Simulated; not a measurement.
PtRh$_{3}$: single-point calculation

- system: PtRh$_{3}$ (I4/mmm, 4 atoms in the cell)
- method: DFT, r2SCAN, plane waves, PAW, no spin polarisation

The structure derives from a Materials Project entry. Some settings of this run were made unusual or wrong on purpose. Figures and captions count atoms from 1; the log counts them from 0 in places.

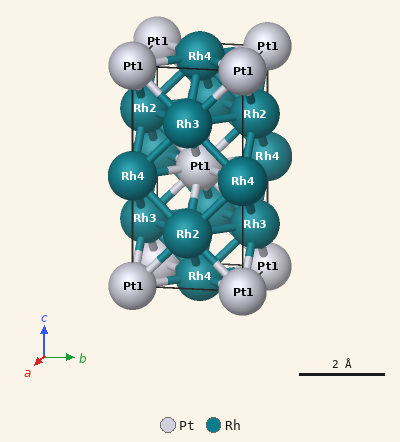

**Figure 1.** The structure as given in the input (ball-and-stick view of the cell 2 times as large as that of the calculation, set on its symmetry axes, seen slightly off an axis; atoms are numbered from 1 in the order of the input). An atom can appear more than once, as a periodic image. Near neighbours in the periodic cell (some may lie outside the picture): Pt has 12 Rh at 1.90 Å; Rh has 4 Pt at 1.90 Å and 8 Rh at 1.90 Å.

### What the run reported

- outcome: converged
- space group (tolerance 0.01 Å): I4/mmm (139)
- electrons treated: 69
- free energy: −31622.4283 eV
- Fermi energy: 76.686 eV
- pressure: 3636.35 GPa
- largest force (length of the vector): under 0.001 eV/Å
- hardware: 4 threads of Arm Neoverse V1, 24 GiB of memory available, shared host
- wall time: 11 s (CPU time 43 s)
- peak memory: 0.5 GiB

A setting was made wrong on purpose: a lattice far too small (`crystal.lattice`). The atoms are squeezed together and the pressure is enormous. The run converged all the same; its numbers are those of the faulty input and shouldn't be used.

### Input
```yaml
crystal:
  lattice:
    - [-1.34341098, 1.34341098, 2.69125071]
    - [1.34341098, -1.34341098, 2.69125071]
    - [1.34341098, 1.34341098, -2.69125071]
  atoms:
    - { symbol: Pt, position: [0.0, 0.0, 0.0] }
    - { symbol: Rh, position: [0.75, 0.25, 0.5] }
    - { symbol: Rh, position: [0.25, 0.75, 0.5] }
    - { symbol: Rh, position: [0.5, 0.5, 0.0] }
basis:
  ecutwfc: 500
  ecutrho_ratio: 4
kpoints:
  mp_grid: { grid: [12, 12, 12] }
hamiltonian:
  xc: r2scan
scf:
  occupations: { method: gaussian, width: 0.05 }
  max_iter: 80
output:
  forces: true
  stress: true
```

Launch command:
```bash
dft run input.yaml --threads 4 --pin off --max-ram 9216MiB --backend cpu --events-out ev --progress --plain --runs-dir out
```

### Output
```
Engine: dft, aarch64-unknown-linux-gnu
Pseudopotentials: kind: paw
Pseudopotential: Pt, paw, valence charge 18, recommended cutoff 500 eV (meta_gga), Pt.paw
Pseudopotential: Rh, paw, valence charge 17, recommended cutoff 500 eV (meta_gga), Rh.paw
Functional definition: r2SCAN
  parameter k0 = 0.174
  parameter k1 = 0.065
  parameter a1 = 4.9479
  exchange = r2scan_x(k0 = k0, k1 = k1, a1 = a1)
  correlation = r2scan_c
Crystal: 4 atoms, lattice volume = 19.428 Å³
Basis set: ecut = 500 eV, 485 PW (Γ), exchange–correlation on 100×100×100 points (64 copies of the dense FFT grid, shifted against one another)
Bands: 42, of which v1, the nominal top of the filled ones, is band 35 counted from 1 (34 counted from 0)
Symmetry: 16 space group operations
Space group: I4/mmm (ITA 139), of the structure as read, at distance tolerance 2.7e-5 Å
k-points: 163 of 1728
Non-local potential: Pt, projectors of the file, l = 0: 3, l = 1: 2, l = 2: 2, l = 3: 1
Non-local potential: Rh, projectors of the file, l = 0: 3, l = 1: 2, l = 2: 2, l = 3: 1
PAW form: soft (Blöchl's): semilocal exchange-correlation on the pseudo side does not see the compensation charge
PAW frozen core: Pt, regenerated for the run's functional (the file was generated under x = pbe(κ = 0.804, μ = 0.2195149727645171), c = pbe(β = 0.06672455060314922))
PAW frozen core: Rh, regenerated for the run's functional (the file was generated under x = pbe(κ = 0.804, μ = 0.2195149727645171), c = pbe(β = 0.06672455060314922))
PAW one-centre angular grid: Pt, 590 points (default); XC on 160 Gauss nodes
PAW one-centre angular grid: Rh, 590 points (default); XC on 160 Gauss nodes
Initial density: superposition of atomic densities (neutral atoms: chi_scale 0, normalization atom), corrected by the library's trained network
Initial wavefunctions: pseudopotential atomic-orbital guess
Functional: x = r2scan, c = r2scan; τ floored in thin density (d = 2e-4 eV/Å³)
SCF iter   1: F=—  HF=-32849.799354 eV  |F-HF|=—  |Δ(HF+E_count)|=         —  Δρ=4.39e0  dr2=3.22e3  dr2_τ=1.42e2  ethr=1.77e-3  ⟨swp⟩=30.6  Hψ=83562  notcnv=0  defer=84
preconditioner: auto → LDOS  [metal: Δε(μ)=0.014 eV  Ē_g=34.509 eV  σ=0.050 eV  W_gap=0.16  n_scr=14 (ndim 8)  ℏωp=56.5 eV  f_vac=0.194  D(μ)=2.07/eV (n_scr^D=30)  β→1.0]
SCF iter   2: F=—  HF=-32093.351068 eV  |F-HF|=—  |Δ(HF+E_count)|=    7.56e2  Δρ=2.47e0  dr2=1.10e3  dr2_τ=1.07e2  ethr=1.77e-3  ⟨swp⟩=11.1  Hψ=47901  notcnv=0  defer=342
SCF iter   3: F=—  HF=-31689.498530 eV  |F-HF|=—  |Δ(HF+E_count)|=    4.04e2  Δρ=1.35e0  dr2=1.79e2  dr2_τ=1.23e2  ethr=1.77e-3  ⟨swp⟩=13.0  Hψ=56530  notcnv=0  defer=480
SCF iter   4: F=—  HF=-31622.344623 eV  |F-HF|=—  |Δ(HF+E_count)|=    6.72e1  Δρ=1.22e-1  dr2=1.10e0  dr2_τ=1.50e0  ethr=1.77e-3  ⟨swp⟩=9.2  Hψ=33409  notcnv=0  defer=384
SCF iter   5: F=—  HF=-31622.420876 eV  |F-HF|=—  |Δ(HF+E_count)|=   7.63e-2  Δρ=2.66e-2  dr2=5.91e-2  dr2_τ=2.77e-2  ethr=1.59e-3  ⟨swp⟩=4.9  Hψ=16684  notcnv=0  defer=358
SCF iter   6: F=—  HF=-31622.428813 eV  |F-HF|=—  |Δ(HF+E_count)|=   7.94e-3  Δρ=6.18e-3  dr2=3.85e-3  dr2_τ=8.01e-4  ethr=8.56e-5  ⟨swp⟩=3.9  Hψ=12913  notcnv=0  defer=356
SCF iter   7: F=—  HF=-31622.428314 eV  |F-HF|=—  |Δ(HF+E_count)|=   4.99e-4  Δρ=7.15e-4  dr2=3.40e-5  dr2_τ=1.22e-5  ethr=5.58e-6  ⟨swp⟩=2.2  Hψ=12596  notcnv=0  defer=345
SCF iter   8: F=—  HF=-31622.428326 eV  |F-HF|=—  |Δ(HF+E_count)|=   1.16e-5  Δρ=1.28e-4  dr2=1.27e-6  dr2_τ=4.15e-7  ethr=4.93e-8  ⟨swp⟩=3.0  Hψ=13901  notcnv=0  defer=344
SCF iter   9: F=-31622.428326 eV  HF=-31622.428326 eV  |F-HF|=3.19e-8  |Δ(HF+E_count)|=   2.29e-7  Δρ=2.22e-5  dr2=5.38e-8  dr2_τ=3.44e-8  ethr=1.45e-10  ⟨swp⟩=23.0  Hψ=56658  notcnv=0
SCF 1 converged in 9 iterations: F = -31622.428326 eV  dr2 = 5.38e-8
  greatest PAW one-centre occupation: 1.056 electrons in one spin orbital (limit 2), on the Pt atom at site 0 (counted from 0), in its partial waves of l = 1
SCF converged after 9 iterations
Free energy (F): -31622.428326 eV
Harris-Foulkes:  -31622.428326 eV  (|F-HF|=3.19e-8)
Internal energy: -31622.427080 eV  (E = F + TS)
E sigma→0 (E₀):  -31622.427703 eV
Entropy (-TS):   -0.001246 eV (-0.311 meV/atom)
Fermi energy:    76.686198 eV
--- Per-component energies (eV) ---
  E_band       = 2601.777805
  E_kinetic    = 2808.464552
  E_local      = -714.123965  (includes V_loc(G=0)·N_el)
  E_nonlocal   = 1493.075008
  E_hartree    = 803.341134
  E_xc         = -984.142802
  E_vxc        = -1406.370507  (∫ρ·V_xc dr)
  E_paw        = -20407.753188  (= ΣΔE_a)
  E_vpaw       = -1278.720621  (= ΣTr[D̂ρ^β])
  E_aug_tail   = 0.002445  (compensation charges beyond the density's cutoff)
  E_vtau       = 92.765072  (kinetic-family band-sum trace: ∫τ·v_τ [+ j·A + Jᵃ·Aᵃ] dr)
  E_ewald      = -14619.948892
  E_core_change = -1.341373  (= ΣΔE_core)
  E_smearing   = -0.001246  (= −TS)
  E_closure    = -0.000000  (closes the sum)
  Σ components = -31622.428326   (vs F -31622.428326, Δ=0.00e0)
--- Forces (eV/Å), atoms counted from 1 ---
  atom   1  Pt     0.00000000     0.00000000     0.00000000
  atom   2  Rh     0.00000000     0.00000000     0.00000000
  atom   3  Rh     0.00000000     0.00000000     0.00000000
  atom   4  Rh     0.00000000     0.00000000     0.00000000
  max |Σ_I F_I| component: 2.60e-17 eV/Å
--- Stress (GPa, compression-positive) ---
     3638.792236       0.000000       0.000000
        0.000000    3638.792236       0.000000
       -0.000000      -0.000000    3631.460610
  P = ⅓ Tr σ = 3636.3484 GPa (36363.484 kbar)
```
